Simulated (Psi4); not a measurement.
# SCl2O2 (SMILES O=S(=O)(Cl)Cl) at HSE06/cc-pVDZ

What is the vertical ionisation energy of SCl2O2 at HSE06/cc-pVDZ? 

Program for the calculation: Psi4 1.11.

3 further runs of the same task are left out: 2 that didn't finish, 1 set aside as unsound or not needed.

**Experimental background.**

From NIST CCCBDB, for the gas: dipole moment 1.81 D.

The runs below are set against these values where they give the same quantity.

## 1. Starting point

SCl2O2 has 5 atoms, charge 0, and is taken as a singlet. As SMILES, `O=S(=O)(Cl)Cl`. The coordinates come from a PBE0-D4/def2-TZVP relaxation.

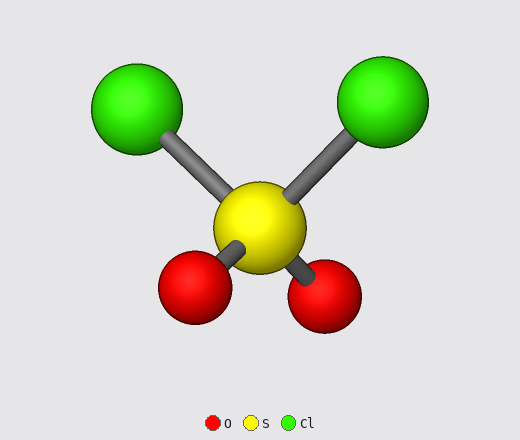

Viewed from a chosen angle; oxygen red, sulfur yellow, chlorine green.

## 2. The energy at HSE06/cc-pVDZ

job.in

```
memory 1.6 GB

molecule {
  O      1.63669180     0.56748476    -2.35573259
  S     -0.12944624     0.23961727    -0.37378783
  O     -2.61103459     1.23531397    -0.45542400
  Cl    -0.39608660    -3.48692265     0.33996173
  Cl     1.49987563     1.44450665     2.84517165
  units au
  symmetry c1
  no_reorient
  no_com
}

set {
  basis cc-pVDZ
  reference rks
  puream true
  e_convergence 1e-09
  d_convergence 1e-08
  scf_type pk
  dft_radial_points 99
  dft_spherical_points 590
}

result, w = energy("hse06", return_wfn=True)
oeprop(w, "LOWDIN_CHARGES", "MAYER_INDICES", "QUADRUPOLE", title="HSE06")
```

On the command line:

```bash
$ psi4 -i job.in -o job.out -n 1
```

job.out:

```text
Psi4 1.11 release

   => Loading Basis Set <=

    Name: CC-PVDZ
    Role: ORBITAL
    Keyword: BASIS

         ---------------------------------------------------------
                                   SCF
                              RKS Reference
                        1 Threads,   1525 MiB Core
         ---------------------------------------------------------

  ==> Geometry <==

    Molecular point group: c1
    Full point group: C1

    Geometry (in Bohr), charge = 0, multiplicity = 1:

       Center              X                  Y                   Z               Mass
    ------------   -----------------  -----------------  -----------------  -----------------
         O            1.636691800000     0.567484760000    -2.355732590000    15.994914619570
         S           -0.129446240000     0.239617270000    -0.373787830000    31.972071174400
         O           -2.611034590000     1.235313970000    -0.455424000000    15.994914619570
         CL          -0.396086600000    -3.486922650000     0.339961730000    34.968852682000
         CL           1.499875630000     1.444506650000     2.845171650000    34.968852682000

  Running in c1 symmetry.

  Rotational constants: A =      0.10906  B =      0.07772  C =      0.06187 [cm^-1]
  Rotational constants: A =   3269.52290  B =   2330.09741  C =   1854.76298 [MHz]
  Nuclear repulsion =  404.866141887874051

  Charge       = 0
  Multiplicity = 1
  Electrons    = 66
  Nalpha       = 33
  Nbeta        = 33

  ==> Algorithm <==

  SCF Algorithm Type is PK.
  DIIS enabled.
  MOM disabled.
  Fractional occupation disabled.
  Guess Type is SAD.
  Energy threshold   = 1.00e-09
  Density threshold  = 1.00e-08
  Integral threshold = 1.00e-12

  ==> Primary Basis <==

  Basis Set: CC-PVDZ
    Blend: CC-PVDZ
    Number of shells: 36
    Number of basis functions: 82
    Number of Cartesian functions: 87
    Spherical Harmonics?: true
    Max angular momentum: 2

  ==> DFT Potential <==

   => LibXC <=

    Version 7.1.2

   => Composite Functional: HSE06 <=

    HSE06 Hyb-GGA Exchange-Correlation Functional

    Deriv               =              1
    GGA                 =           TRUE
    Meta                =          FALSE

    Exchange Hybrid     =           TRUE
    MP2 Hybrid          =          FALSE

   => Exchange Functionals <=

    1.0000   short-range part of the PBE (default w=0 gives PBEh) [omega = 0.1100]
    -0.2500   short-range part of the PBE (default w=0 gives PBEh) [omega = 0.1100]

   => Exact (HF) Exchange <=

    -0.2500            HF,LR [omega = 0.1100]
    0.2500               HF

   => Correlation Functionals <=

    1.0000   Perdew, Burke & Ernzerhof

   => LibXC Density Thresholds  <==

    XC_HYB_GGA_XC_HSE06:  1.00E-15

   => Molecular Quadrature <=

    Radial Scheme          =       TREUTLER
    Pruning Scheme         =           NONE
    Nuclear Scheme         =       TREUTLER

    Blocking Scheme        =         OCTREE
    BS radius alpha        =              1
    Pruning alpha          =              1
    Radial Points          =             99
    Spherical Points       =            590
    Total Points           =         267300
    Total Blocks           =           2039
    Max Points             =            256
    Max Functions          =             82
    Weights Tolerance      =       1.00E-15

  ==> Integral Setup <==

  Using in-core PK algorithm.
   Calculation information:
      Number of atoms:                   5
      Number of AO shells:              36
      Number of primitives:            194
      Number of atomic orbitals:        87
      Number of basis functions:        82

      Integral cutoff                 1.00e-12
      Number of threads:                 1

  Performing in-core PK
  Using 17375718 doubles for integral storage.
  We computed 215810 shell quartets total.
  Whereas there are 222111 unique shell quartets.

  Computing range-separated integrals for PK
  We computed 215810 wK shell quartets total.
  Whereas there are 222111 wK unique shell quartets.

  ==> DiskJK: Disk-Based J/K Matrices <==

    J tasked:                  Yes
    K tasked:                  Yes
    wK tasked:                 Yes
    Omega:               1.100E-01
    Memory [MiB]:              583
    Schwarz Cutoff:          1E-12

  Cached 100.0% of DFT collocation blocks in 0.548 [GiB].

  Minimum eigenvalue in the overlap matrix is 9.5610399058E-03.
  Reciprocal condition number of the overlap matrix is 2.7597383887E-03.
    Using symmetric orthogonalization.

  ==> Pre-Iterations <==

  SCF Guess: Superposition of Atomic Densities via on-the-fly atomic UHF (no occupation information).

   -------------------------
    Irrep   Nso     Nmo
   -------------------------
     A         82      82
   -------------------------
    Total      82      82
   -------------------------

  ==> Iterations <==

                        Total Energy        Delta E     RMS |[F,P]|

   @RKS iter SAD: -1468.98576444563992   -1.46899e+03   0.00000e+00
   @RKS iter   1: -1468.17491079584670    8.10854e-01   1.01756e-02 ADIIS/DIIS
   @RKS iter   2: -1467.11350144988660    1.06141e+00   2.20784e-02 ADIIS/DIIS
   @RKS iter   3: -1468.42778258212070   -1.31428e+00   1.82584e-03 ADIIS/DIIS
   @RKS iter   4: -1468.43641324346277   -8.63066e-03   9.89113e-04 ADIIS/DIIS
   @RKS iter   5: -1468.43989762693013   -3.48438e-03   2.42240e-04 ADIIS/DIIS
   @RKS iter   6: -1468.44009611966385   -1.98493e-04   3.72149e-05 DIIS
   @RKS iter   7: -1468.44010128018317   -5.16052e-06   6.38547e-06 DIIS
   @RKS iter   8: -1468.44010134863515   -6.84520e-08   4.44227e-06 DIIS
   @RKS iter   9: -1468.44010139870147   -5.00663e-08   1.02817e-06 DIIS
   @RKS iter  10: -1468.44010140160003   -2.89856e-09   1.70901e-07 DIIS
   @RKS iter  11: -1468.44010140170280   -1.02773e-10   2.89933e-08 DIIS
   @RKS iter  12: -1468.44010140170508   -2.27374e-12   7.39073e-09 DIIS
  Energy and wave function converged.

  ==> Post-Iterations <==

   Electrons on quadrature grid:
      Ntotal   =   66.0000003765 ; deviation = 3.765e-07

    Orbital Energies [Eh]
    ---------------------

    Doubly Occupied:

       1A   -101.756485     2A   -101.756472     3A    -89.326814
       4A    -19.261218     5A    -19.261188     6A     -9.569361
       7A     -9.569317     8A     -8.261986     9A     -7.302488
      10A     -7.302474    11A     -7.292029    12A     -7.292016
      13A     -7.291607    14A     -7.291593    15A     -6.196535
      16A     -6.196495    17A     -6.195813    18A     -1.212014
      19A     -1.099351    20A     -0.929541    21A     -0.892012
      22A     -0.669618    23A     -0.572528    24A     -0.547082
      25A     -0.516636    26A     -0.411442    27A     -0.407692
      28A     -0.404475    29A     -0.393125    30A     -0.379838
      31A     -0.348112    32A     -0.344306    33A     -0.341497

    Virtual:

      34A     -0.120452    35A     -0.035024    36A      0.041708
      37A      0.077267    38A      0.326548    39A      0.373130
      40A      0.401341    41A      0.426381    42A      0.435246
      43A      0.452627    44A      0.462364    45A      0.480723
      46A      0.518712    47A      0.526970    48A      0.537732
      49A      0.539199    50A      0.645553    51A      0.659649
      52A      0.667468    53A      0.671892    54A      0.678863
      55A      0.705272    56A      0.719890    57A      0.757954
      58A      0.775810    59A      0.801424    60A      0.816174
      61A      0.846871    62A      0.889548    63A      0.964391
      64A      1.006653    65A      1.057995    66A      1.076733
      67A      1.136055    68A      1.204121    69A      1.290293
      70A      1.331501    71A      1.870871    72A      1.929831
      73A      2.525401    74A      2.525655    75A      2.539084
      76A      2.556997    77A      2.621283    78A      2.696938
      79A      2.802901    80A      2.926355    81A      3.244981
      82A      3.327243

    Final Occupation by Irrep:
              A
    DOCC [    33 ]
    NA   [    33 ]
    NB   [    33 ]

  @RKS Final Energy: -1468.44010140170508

   => Energetics <=

    Nuclear Repulsion Energy =            404.8661418878740506
    One-Electron Energy =               -2831.3195396842384071
    Two-Electron Energy =                1033.8686212467969199
    DFT Exchange-Correlation Energy =     -75.8553248521376560
    Empirical Dispersion Energy =           0.0000000000000000
    VV10 Nonlocal Energy =                  0.0000000000000000
    Total Energy =                      -1468.4401014017050784

Computation Completed

Properties will be evaluated at   0.000000,   0.000000,   0.000000 [a0]

Properties computed using the SCF density matrix

 Multipole Moments:

 ------------------------------------------------------------------------------------
     Multipole            Electronic (a.u.)      Nuclear  (a.u.)        Total (a.u.)
 ------------------------------------------------------------------------------------

 L = 1.  Multiply by 2.5417464519 to convert [e a0] to [Debye]
 Dipole X            :         -8.7393849            8.8985313            0.1591464
 Dipole Y            :         16.1705433          -16.4648058           -0.2942625
 Dipole Z            :        -25.2189872           25.6774095            0.4584222
 Magnitude           :                                                    0.5675112

 ------------------------------------------------------------------------------------

	total time  =         22 seconds =       0.37 minutes

Properties will be evaluated at   0.000000,   0.000000,   0.000000 [a0]

Properties computed using the HSE06 density matrix

 Multipole Moments:

 ------------------------------------------------------------------------------------
     Multipole            Electronic (a.u.)      Nuclear  (a.u.)        Total (a.u.)
 ------------------------------------------------------------------------------------

 L = 1.  Multiply by 2.5417464519 to convert [e a0] to [Debye]
 Dipole X            :         -8.7393849            8.8985313            0.1591464
 Dipole Y            :         16.1705433          -16.4648058           -0.2942625
 Dipole Z            :        -25.2189872           25.6774095            0.4584222
 Magnitude           :                                                    0.5675112

 L = 2.  Multiply by 1.3450342976 to convert [e a0^2] to [Debye ang]
 Quadrupole XX       :       -154.4944177          117.1488902          -37.3455275
 Quadrupole XY       :        -40.5758555           41.4414825            0.8656271
 Quadrupole XZ       :        -48.4802670           49.6990624            1.2187954
 Quadrupole YY       :       -291.9692902          257.8718729          -34.0974172
 Quadrupole YZ       :        -32.5336057           33.0871068            0.5535011
 Quadrupole ZZ       :       -223.3662660          187.8703607          -35.4959053
 Traceless XX        :         68.7822403          -70.4814844           -1.6992442
 Traceless YY        :        -68.6926322           70.2414983            1.5488661
 Traceless ZZ        :         -0.0896081            0.2399861            0.1503781

 ------------------------------------------------------------------------------------
  Lowdin Charges: (a.u.)
   Center  Symbol    Alpha    Beta     Spin     Total
       1     O     4.15222  4.15222  0.00000 -0.30443
       2     S     7.65653  7.65653  0.00000  0.68694
       3     O     4.15228  4.15228  0.00000 -0.30456
       4    CL     8.51948  8.51948  0.00000 -0.03895
       5    CL     8.51950  8.51950  0.00000 -0.03899

  Total alpha = 33.00000, Total beta = 33.00000, Total charge =  0.00000

  Mayer Bond Indices:

  Irrep: 1 Size: 5 x 5

                 1                   2                   3                   4                   5

    1     0.00000000000000     1.90386275346717     0.09150620445054     0.09228649968738     0.09228639136886
    2     1.90386275346717     0.00000000000000     1.90366445085781     0.90733607249990     0.90730447756441
    3     0.09150620445054     1.90366445085781     0.00000000000000     0.09229883235615     0.09229510445120
    4     0.09228649968738     0.90733607249990     0.09229883235615     0.00000000000000     0.06546288116743
    5     0.09228639136886     0.90730447756441     0.09229510445120     0.06546288116743     0.00000000000000

  Atomic Valences:

 #  #
 Irrep: 1
      1:    2.179941848973947
      2:    5.622167754389289
      3:    2.179764592115698
      4:    1.157384285710855
      5:    1.157348854551892

    Psi4 run time: 0:00:22.32
```

Run time: 23 s. Hardware: 1 thread of AMD EPYC 9R45 (Zen 5), shared host; peak memory 1 GiB.

(Part 1 of 2 ends here.)
